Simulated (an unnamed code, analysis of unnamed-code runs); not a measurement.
# Charge state +1 of V_S (F centre) in MgS (Fm-3m)

Aim: the structure, spin and electronic states of V_S (F centre) in MgS (Fm-3m) with charge +1. The model is a cell of 64 host atoms with 1 S taken out.

Method: plane-wave PAW DFT, PBE; relaxation and single points of a defect supercell at fixed charge in a uniform background, in the unnamed code.

**1. Starting point**

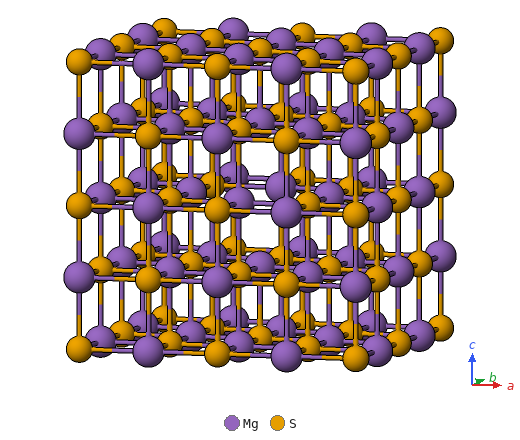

The cell as given, slightly off an axis (magnesium purple, sulfur orange). Some periodic images of atoms are drawn too.

The cell holds 63 atoms: 32 Mg and 31 S. Cell: a = 10.459 Å, b = 10.459 Å, c = 10.459 Å, α = 90.0°, β = 90.0°, γ = 90.0°. It derives from MgS (space group Fm-3m). Nearest the centre at fractional (0.250, 0.500, 0.500): Mg28 at 2.61 Å, Mg27 at 2.61 Å, Mg12 at 2.61 Å, Mg19 at 2.61 Å, Mg25 at 2.61 Å, Mg56 at 2.61 Å, S31 at 3.70 Å, S14 at 3.70 Å. The cell carries charge +1.

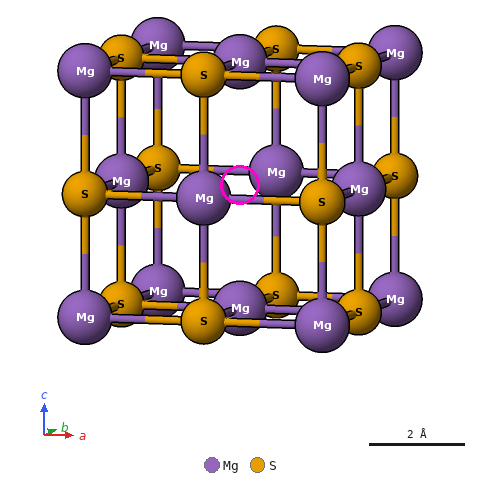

The atoms within 5 Å of the centre. A ring marks the centre wherever it is empty.

As a file:

```xyz
63
Lattice="10.4588 0.0000 0.0000 0.0000 10.4588 0.0000 0.0000 0.0000 10.4588" Properties=species:S:1:pos:R:3 pbc="T T T"
Mg    0.0000    0.0000    0.0000
Mg    0.0000    2.6147    2.6147
Mg    2.6147    0.0000    2.6147
Mg    2.6147    2.6147    0.0000
S     0.0000    0.0000    2.6147
S     0.0000    2.6147    0.0000
S     2.6147    0.0000    0.0000
S     2.6147    2.6147    2.6147
Mg    0.0000    0.0000    5.2294
Mg    0.0000    2.6147    7.8441
Mg    2.6147    0.0000    7.8441
Mg    2.6147    2.6147    5.2294
S     0.0000    0.0000    7.8441
S     0.0000    2.6147    5.2294
S     2.6147    0.0000    5.2294
S     2.6147    2.6147    7.8441
Mg    0.0000    5.2294    0.0000
Mg    0.0000    7.8441    2.6147
Mg    2.6147    5.2294    2.6147
Mg    2.6147    7.8441    0.0000
S     0.0000    5.2294    2.6147
S     0.0000    7.8441    0.0000
S     2.6147    5.2294    0.0000
S     2.6147    7.8441    2.6147
Mg    0.0000    5.2294    5.2294
Mg    0.0000    7.8441    7.8441
Mg    2.6147    5.2294    7.8441
Mg    2.6147    7.8441    5.2294
S     0.0000    5.2294    7.8441
S     0.0000    7.8441    5.2294
S     2.6147    7.8441    7.8441
Mg    5.2294    0.0000    0.0000
Mg    5.2294    2.6147    2.6147
Mg    7.8441    0.0000    2.6147
Mg    7.8441    2.6147    0.0000
S     5.2294    0.0000    2.6147
S     5.2294    2.6147    0.0000
S     7.8441    0.0000    0.0000
S     7.8441    2.6147    2.6147
Mg    5.2294    0.0000    5.2294
Mg    5.2294    2.6147    7.8441
Mg    7.8441    0.0000    7.8441
Mg    7.8441    2.6147    5.2294
S     5.2294    0.0000    7.8441
S     5.2294    2.6147    5.2294
S     7.8441    0.0000    5.2294
S     7.8441    2.6147    7.8441
Mg    5.2294    5.2294    0.0000
Mg    5.2294    7.8441    2.6147
Mg    7.8441    5.2294    2.6147
Mg    7.8441    7.8441    0.0000
S     5.2294    5.2294    2.6147
S     5.2294    7.8441    0.0000
S     7.8441    5.2294    0.0000
S     7.8441    7.8441    2.6147
Mg    5.2294    5.2294    5.2294
Mg    5.2294    7.8441    7.8441
Mg    7.8441    5.2294    7.8441
Mg    7.8441    7.8441    5.2294
S     5.2294    5.2294    7.8441
S     5.2294    7.8441    5.2294
S     7.8441    5.2294    5.2294
S     7.8441    7.8441    7.8441
```

The host's dielectric constants go in as inputs: 5.41 for the electrons alone, 16.34 with the ions, from a response run on this crystal (DFPT, PBE) at that run's own cell.

The cell's shortest repeat is 10.5 Å.

The run is spin-polarised, with the moment locked to 1 μB.

**2. Relaxation, PBE**

Each atom starts 0.05 Å or so off its site in a random direction: a symmetric start keeps its symmetry, and would miss off-centre moves and Jahn–Teller distortions. Forces are taken at the zone centre alone. The cell holds 1 electron fewer than the neutral one, with a uniform background that keeps it neutral on the whole. The electron count is odd, so at least one spin is unpaired; this run locks the moment at 1 μB.

qp1_M1.relax_smeared/input.yaml

```yaml
crystal:
  lattice:
    - [5.22942281, 0.0, 0.0]
    - [0.0, 5.22942281, 0.0]
    - [0.0, 0.0, 5.22942281]
  atoms:
    - { symbol: Mg, position: [0.0, 0.0, 0.0] }
    - { symbol: Mg, position: [0.0, 0.5, 0.5] }
    - { symbol: Mg, position: [0.5, 0.0, 0.5] }
    - { symbol: Mg, position: [0.5, 0.5, 0.0] }
    - { symbol: S, position: [0.0, 0.0, 0.5] }
    - { symbol: S, position: [0.0, 0.5, 0.0] }
    - { symbol: S, position: [0.5, 0.0, 0.0] }
    - { symbol: S, position: [0.5, 0.5, 0.5] }
  supercell: [2, 2, 2]
  defects: [{ vacancy: 30 }]
total_charge: 1
basis:
  ecutwfc: 420
  xc_grid: 2
hamiltonian:
  xc: pbe
kpoints:
  mp_grid: { grid: [1, 1, 1] }
magnetization:
  spin_polarized: true
  initial_magnetization: 1
  spin_locking: { lock_magnetization: hard }
scf:
  occupations: { method: fermi_dirac, width: 0.01 }
  max_iter: 80
output:
  forces: true
  charged_corrections: { epsilon: 5.41, static_epsilon: 16.34 }
relax:
  f_tol: 0.01
  max_steps: 80
  random_displacement: { amplitude: 0.05, seed: 7 }
checkpoint:
  write: "../qp1_M1.relax_smeared.run"
  compress: false
  write_wavefunctions: true
  write_every: 100000
```

The run is started by

```console
> dft run input.yaml --threads 4 --pin off --max-ram 7536MiB --backend cpu --events-out ev --progress --plain --runs-dir out
```

Numbers of over 12 decimals in the logs are rounded to 6 here.

Log:

```text
[... repeated set-up lines and file paths are left out, and long positions are rounded to six places ...]
Engine: dft, x86_64-unknown-linux-gnu
Pseudopotentials: kind: paw
Pseudopotential: Mg, paw, valence charge 10, recommended cutoff 420 eV (normal), Mg.paw
Pseudopotential: S, paw, valence charge 6, recommended cutoff 420 eV (normal), S.paw
Functional definition: PBE
  parameter kappa = 0.804
  parameter beta = 0.066725
  exchange = pbe_x(kappa = kappa, mu = beta*pi^2/3)
  correlation = pbe_c(beta = beta)
Crystal: 63 atoms, lattice volume = 1144.066 Å³
Basis set: ecut = 420 eV, 22335 PW (Γ), exchange–correlation on 144×144×144 points (8 copies of the dense FFT grid, shifted against one another)
Bands: 316, of which v1, the nominal top of the filled ones, is band 253 counted from 1 (252 counted from 0)
Symmetry: 1 space group operations
k-points: 1
Non-local potential: Mg, projectors of the file, l = 0: 3, l = 1: 2, l = 2: 1
Non-local potential: S, projectors of the file, l = 0: 2, l = 1: 2, l = 2: 2
PAW form: soft (Blöchl's): semilocal exchange-correlation on the pseudo side does not see the compensation charge
PAW one-centre angular grid: Mg, 110 points (default); XC on 64 Gauss nodes
PAW one-centre angular grid: S, 110 points (default); XC on 64 Gauss nodes
Initial density: superposition of atomic densities (chi_scale 0.1, normalization cell, long waves kept (reshape's long-wave potential 0.18 eV rms))
Starting moments: Σ|m| = 1 μB on 63 of 63 sites
Initial wavefunctions: pseudopotential atomic-orbital guess
Functional: x = pbe(κ = 0.804, μ = 0.219515), c = pbe(β = 0.066725)
iter 1 solved again at ethr=2.27e-3 eV; its pass at ethr=3.10e-3 eV (dr2=1.15e1 eV) is discarded
SCF iter   1: F=—  HF=-89620.683895 eV  |F-HF|=—  |Δ(HF+E_count)|=         —  Δρ=2.03e-2 (↑1.81e-2 ↓2.03e-2)  dr2=1.15e1  dr2_m=3.76e-2  M=1.000 μB ∫|m|=1.008 μB  β_m=0.30  ethr=2.27e-3  ⟨swp⟩=16.0  Hψ=5619  notcnv=0  defer=10
preconditioner: auto → Resta (q_TF=auto, 2.381 Å⁻¹)  ε∞=3.9  [insulator: Δε(μ)=1.350 eV  Ē_g=10.106 eV  σ=0.010 eV  W_gap=1.00  n_scr=250 (ndim 8)  ℏωp=17.3 eV  f_vac=0.000  D(μ)=0.00/eV (n_scr^D=0)  ε∞_Penn≈3.9]
spin=Collinear: Resta preconditioning applied to the charge; magnetization (m = ρ↑ − ρ↓) channel mixes plain (no charge-response kernel on spin).
SCF iter   2: F=—  HF=-89619.577029 eV  |F-HF|=—  |Δ(HF+E_count)|=    1.11e0  Δρ=1.42e-2 (↑1.27e-2 ↓1.42e-2)  dr2=5.73e0  dr2_m=2.13e-2  M=1.000 μB ∫|m|=1.015 μB  β_m=0.63  ethr=2.27e-3  ⟨swp⟩=2.0  Hψ=740  notcnv=0  defer=91
SCF iter   3: F=—  HF=-89619.814649 eV  |F-HF|=—  |Δ(HF+E_count)|=   2.38e-1  Δρ=1.98e-3 (↑1.92e-3 ↓1.98e-3)  dr2=1.35e-1  dr2_m=4.89e-4  M=1.000 μB ∫|m|=1.062 μB  β_m=0.77  ethr=1.13e-3  ⟨swp⟩=3.0  Hψ=972  notcnv=0  defer=107
SCF iter   4: F=—  HF=-89619.922765 eV  |F-HF|=—  |Δ(HF+E_count)|=   1.08e-1  Δρ=3.21e-4 (↑3.15e-4 ↓3.21e-4)  dr2=3.15e-3  dr2_m=1.28e-5  M=1.000 μB ∫|m|=1.068 μB  β_m=0.88  ethr=2.67e-5  ⟨swp⟩=3.5  Hψ=889  notcnv=0  defer=116
SCF iter   5: F=—  HF=-89619.926149 eV  |F-HF|=—  |Δ(HF+E_count)|=   3.38e-3  Δρ=8.02e-5 (↑7.87e-5 ↓8.02e-5)  dr2=3.42e-4  dr2_m=2.49e-7  M=1.000 μB ∫|m|=1.067 μB  β_m=0.90  ethr=6.23e-7  ⟨swp⟩=2.5  Hψ=777  notcnv=0  defer=116
SCF iter   6: F=—  HF=-89619.927105 eV  |F-HF|=—  |Δ(HF+E_count)|=   9.56e-4  Δρ=1.72e-5 (↑1.72e-5 ↓1.72e-5)  dr2=1.50e-5  dr2_m=2.15e-8  M=1.000 μB ∫|m|=1.066 μB  β_m=0.95  ethr=6.78e-8  ⟨swp⟩=2.0  Hψ=842  notcnv=0  defer=116
SCF iter   7: F=-89619.927123 eV  HF=-89619.927123 eV  |F-HF|=4.55e-7  |Δ(HF+E_count)|=   1.80e-5  Δρ=4.99e-6 (↑4.89e-6 ↓4.99e-6)  dr2=1.24e-6  dr2_m=1.17e-9  M=1.000 μB ∫|m|=1.066 μB  ethr=4.95e-10  ⟨swp⟩=4.0  Hψ=1808  notcnv=0
SCF 1 converged in 7 iterations: F = -89619.927123 eV  dr2 = 1.24e-6
  greatest PAW one-centre occupation: 1.000 electrons in one spin orbital (limit 2), on the Mg atom at site 16 (counted from 0), in its partial waves of l = 0
relax step   1: F+E_penalty+E_count = -89619.92712334 eV  Δ(F+E_penalty+E_count) = +0.000e0 eV  max|allowed force component| = 7.498e-1 eV/Å  Δτ_max = 0.0000 Å  (7 SCF iters, dr2 threshold 2.50e-6 eV, accepted)
[... the SCF cycles and remarks between the steps are left out from here to the last step ...]
relax step   2: F+E_penalty+E_count = -89620.49931541 eV  Δ(F+E_penalty+E_count) = -5.722e-1 eV  max|allowed force component| = 2.859e-1 eV/Å  Δτ_max = 0.1752 Å  (5 SCF iters, dr2 threshold 3.51e-5 eV, accepted)
relax step   3: F+E_penalty+E_count = -89620.63529993 eV  Δ(F+E_penalty+E_count) = -1.360e-1 eV  max|allowed force component| = 1.936e-2 eV/Å  Δτ_max = 0.0682 Å  (6 SCF iters, dr2 threshold 5.11e-6 eV, accepted)
SCF iter   1: F=—  HF=-89620.634859 eV  |F-HF|=—  |Δ(HF+E_count)|=         —  Δρ=1.03e-4 (↑9.06e-5 ↓1.03e-4)  dr2=2.58e-4  dr2_m=9.99e-7  M=1.000 μB ∫|m|=1.068 μB  β_m=0.30  ethr=7.08e-7  ⟨swp⟩=6.0  Hψ=1925  notcnv=0  defer=116
SCF iter   2: F=—  HF=-89620.634837 eV  |F-HF|=—  |Δ(HF+E_count)|=   2.25e-5  Δρ=7.41e-5 (↑6.45e-5 ↓7.41e-5)  dr2=1.24e-4  dr2_m=5.71e-7  M=1.000 μB ∫|m|=1.068 μB  β_m=0.65  ethr=5.10e-8  ⟨swp⟩=1.0  Hψ=728  notcnv=0  defer=116
SCF iter   3: F=—  HF=-89620.634842 eV  |F-HF|=—  |Δ(HF+E_count)|=   5.10e-6  Δρ=6.68e-6 (↑6.68e-6 ↓6.65e-6)  dr2=1.71e-6  dr2_m=6.37e-9  M=1.000 μB ∫|m|=1.068 μB  β_m=0.77  ethr=2.46e-8  ⟨swp⟩=2.0  Hψ=1012  notcnv=0  defer=116
SCF iter   4: F=—  HF=-89620.635604 eV  |F-HF|=—  |Δ(HF+E_count)|=   7.62e-4  Δρ=1.71e-6 (↑1.59e-6 ↓1.71e-6)  dr2=1.53e-7  dr2_m=2.56e-10  M=1.000 μB ∫|m|=1.068 μB  β_m=0.88  ethr=3.39e-10  ⟨swp⟩=2.0  Hψ=995  notcnv=0  defer=116
SCF iter   5: F=-89620.635604 eV  HF=-89620.635604 eV  |F-HF|=1.11e-9  |Δ(HF+E_count)|=   2.24e-8  Δρ=2.54e-7 (↑2.34e-7 ↓2.54e-7)  dr2=5.19e-9  dr2_m=2.28e-11  M=1.000 μB ∫|m|=1.068 μB  ethr=1.98e-11  ⟨swp⟩=3.0  Hψ=1586  notcnv=0
SCF 4 converged in 5 iterations: F = -89620.635604 eV  dr2 = 5.19e-9
relax step   4: F+E_penalty+E_count = -89620.63560401 eV  Δ(F+E_penalty+E_count) = -3.041e-4 eV  max|allowed force component| = 8.568e-4 eV/Å  Δτ_max = 0.0043 Å  (5 SCF iters, accepted)
NSCF: frozen V_eff on 1 k-points
the band table was solved once a step of the walk had ended and its energy, with any forces and stress, was formed, with the checks that follow a solve (2581 applications of the Hamiltonian). They found nothing against the state; [...]
SCF converged after 5 iterations
Magnetization: 1.0000 μB (253.0000 up, 252.0000 down)
Absolute magnetization: 1.0680 μB (∫|ρ↑−ρ↓|, with the PAW one-centre terms)
Spin contamination: 0.0030 ħ² per cell (⟨S²⟩ above its minimum at these occupations)
Per-site moments (μB) at R_I (Å): [(0.000686354, 1.076549), (0.00129519, 1.077376), (0.00390177, 1.075404), [... 60 left out ...]
Free energy (F): -89620.635604 eV
Harris-Foulkes:  -89620.635604 eV  (|F-HF|=1.11e-9)
Internal energy: -89620.635604 eV  (E = F + TS)
E sigma→0 (E₀):  -89620.635604 eV
Fermi energy:    7.767320 (↑ 8.107817, ↓ 7.101904) eV
--- Per-component energies (eV) ---
  E_band       = -10789.932002
  E_kinetic    = 5801.031175
  E_local      = -54069.144486  (includes V_loc(G=0)·N_el)
  E_nonlocal   = 3918.285717
  E_hartree    = 19297.127513
  E_xc         = -3974.850705
  E_vxc        = -3956.695114  (∫ρ·V_xc dr)
  E_paw        = -27980.597053  (= ΣΔE_a)
  E_vpaw       = -1077.663287  (= ΣTr[D̂ρ^β])
  E_aug_tail   = -0.000043  (compensation charges beyond the density's cutoff)
  E_ewald      = -32612.487723
  E_smearing   = -0.000000  (= −TS)
  E_closure    = -0.000000  (closes the sum)
  E_deformation_potential = 13.091500  (in the stress; not in F)
  Σ components = -89620.635604   (vs F -89620.635604, Δ=0.00e0)
--- Forces (eV/Å), atoms counted from 1 ---
  atom   1  Mg    -0.00085863     0.00017697    -0.00009332
  atom   2  Mg    -0.00003731    -0.00018336     0.00010365
  [... 5 atoms left out ...]
  atom   8  S     -0.00010725    -0.00037936    -0.00024228
  [... 3 atoms left out ...]
  atom  12  Mg     0.00005255     0.00014746     0.00036437
  [... 1 atom left out ...]
  atom  14  S      0.00005226    -0.00031613     0.00006575
  [... 4 atoms left out ...]
  atom  19  Mg     0.00027274    -0.00011987    -0.00013074
  [... 4 atoms left out ...]
  atom  24  S      0.00010516     0.00018739    -0.00013377
  atom  25  Mg     0.00011641     0.00032945     0.00021052
  [... 1 atom left out ...]
  atom  27  Mg     0.00018039     0.00030896    -0.00081881
  atom  28  Mg     0.00022522    -0.00045099    -0.00011543
  [... 2 atoms left out ...]
  atom  31  S     -0.00007626     0.00047556     0.00052510
  [... 24 atoms left out ...]
  atom  56  Mg    -0.00036361     0.00033011     0.00010863
  [... 7 atoms left out ...]
  max |Σ_I F_I| component: 1.79e-4 eV/Å
--- Charged-cell corrections in eV (Makov–Payne, q = +1.000 e, ε = 16.340) ---
  F (periodic)     = -89620.635604  (uncorrected; the corrections below are reported, never added to it)
  E_corr1          = +0.119534  (monopole, q²α_M/2εL)
  F Makov-Payne    = -89620.516070  (F + E_corr1; no measured alignment; for a localised charge, not one spread in a band: unchecked)
  no potential alignment in this run, which stands beside a crystal: run the host's input off dft write-host-input, and read the two finished runs by dft place-levels (neither reads a slab, a wire or a sheet, whose cell leaves a vacuum)
--- Band table (eV) ---
  k-point 0 ↑: bands = ["-68.7544", "-68.7543", "-68.7543", "-68.7542", [... 308 left out ...] "13.5944", "13.6813", "13.6813", "13.6814"]
  k-point 0 ↓: bands = ["-68.7478", "-68.7477", "-68.7477", "-68.7476", [... 308 left out ...] "13.6042", "13.6909", "13.6909", "13.6910"]
--- Relaxed structure (4 steps of the walk, 4 accepted, 0 SCFs on fresh bases) ---
  F+E_penalty+E_count = -89620.63560401 eV   max|allowed force component| = 8.568e-4 eV/Å
  atoms:
    - { symbol: Mg, position: [-5.383726082812592e-5, -0.000601, -0.000112] }
    - { symbol: Mg, position: [0.000126, 0.249143, 0.249599] }
    [... 5 atoms left out ...]
    - { symbol: S, position: [0.250405, 0.252910, 0.253376] }
    [... 3 atoms left out ...]
    - { symbol: Mg, position: [0.250400, 0.240137, 0.499868] }
    [... 1 atom left out ...]
    - { symbol: S, position: [0.003883, 0.252901, 0.499875] }
    [... 4 atoms left out ...]
    - { symbol: Mg, position: [0.250396, 0.499421, 0.240626] }
    [... 4 atoms left out ...]
    - { symbol: S, position: [0.250404, 0.745925, 0.253377] }
    - { symbol: Mg, position: [-0.008875, 0.499406, 0.499885] }
    [... 1 atom left out ...]
    - { symbol: Mg, position: [0.250398, 0.499402, 0.759198] }
    - { symbol: Mg, position: [0.250395, 0.758707, 0.499888] }
    [... 2 atoms left out ...]
    - { symbol: S, position: [0.250409, 0.745906, 0.746387] }
    [... 24 atoms left out ...]
    - { symbol: Mg, position: [0.509692, 0.499403, 0.499879] }
    [... 7 atoms left out ...]
```

It took 25 s on 4 threads of Intel Xeon 6975P-C (Granite Rapids), shared host; peak memory 2.2 GiB; 94 s of CPU time.

The steps of the relaxation:

```csv
step,energy less that of the first step (eV),largest force component (eV/Å)
1,0.0000,0.7498
2,-0.5722,0.2859
3,-0.7082,0.0194
4,-0.7085,0.0009
```

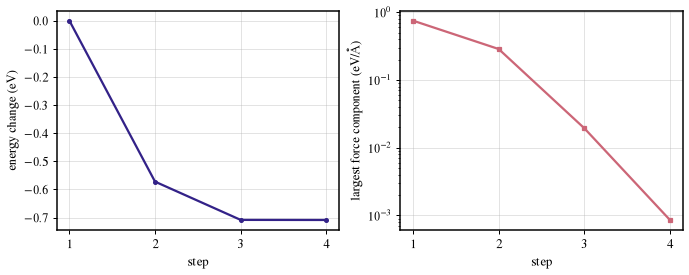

Energy and largest force along the relaxation.

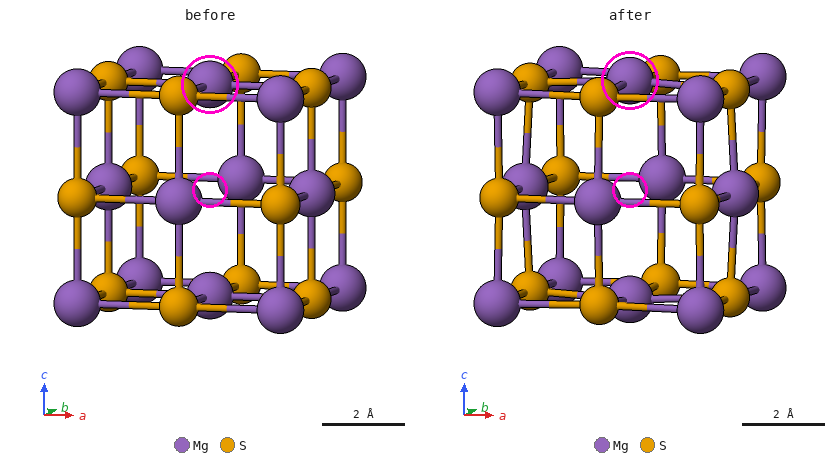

Before and after: the atoms that start within 5 Å of the centre. Mg27, which moves most, is ringed if it is among them. A ring with no atom in it marks the empty centre.

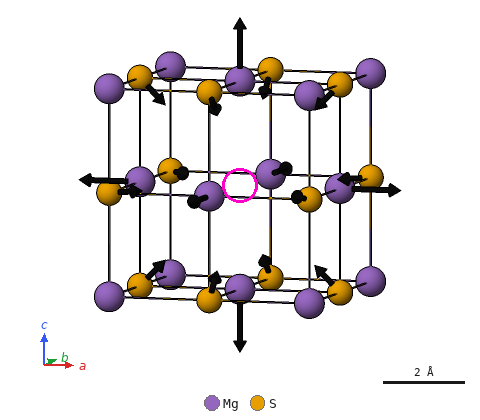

Displacements in the relaxation from the typed sites near the centre, exaggerated, the mean shift taken out; the longest in the cell stands for 0.10 Å. A ring marks the centre wherever it is empty.

The atoms that moved most (Å, from the sites as typed, ahead of the random displacement, the mean shift of all atoms taken out):

```
atom      dx      dy      dz  length
Mg27   0.000   0.000   0.097   0.097
Mg28   0.000   0.097   0.000   0.097
Mg56   0.097   0.000   0.000   0.097
Mg25  -0.097   0.000   0.000   0.097
Mg12   0.000  -0.097   0.000   0.097
Mg19   0.000   0.000  -0.097   0.097
 S16   0.000   0.037  -0.037   0.052
 S61  -0.037  -0.037   0.000   0.052
```

The largest force component ends at 0.0009 eV/Å, within the tolerance of 0.01 eV/Å. The energy fell by 0.71 eV, counted from the randomly displaced start.

Neighbours of the ideal centre at the end:

| atom | distance (Å) |
| --- | --- |
| Mg28 | 2.706 |
| Mg25 | 2.708 |
| Mg27 | 2.711 |
| Mg19 | 2.713 |
| Mg56 | 2.716 |
| Mg12 | 2.718 |
| S30 | 3.639 |
| S31 | 3.641 |
| S29 | 3.642 |
| S24 | 3.643 |
| S21 | 3.644 |
| S61 | 3.645 |
| S14 | 3.648 |
| S60 | 3.648 |
| S16 | 3.649 |
| S52 | 3.650 |

(Part 1 of 2 ends here.)

[Logs are printed without paths, hosts, clocks, repeated set-up lines and the standing remarks that a program may print on its own settings, such as how far it seeks lower states.]

[Hosts, paths, dates, database ids (printed as entryN), source tags and the programs' standing remarks are cut or masked in the printed files.]

[A defect's name tells the site on which it was built; relaxed atoms can leave that site.]

[For some hosts the program warned that the k-mesh of the response run may be too coarse for force constants and the static dielectric constant; such warnings are not shown here.]
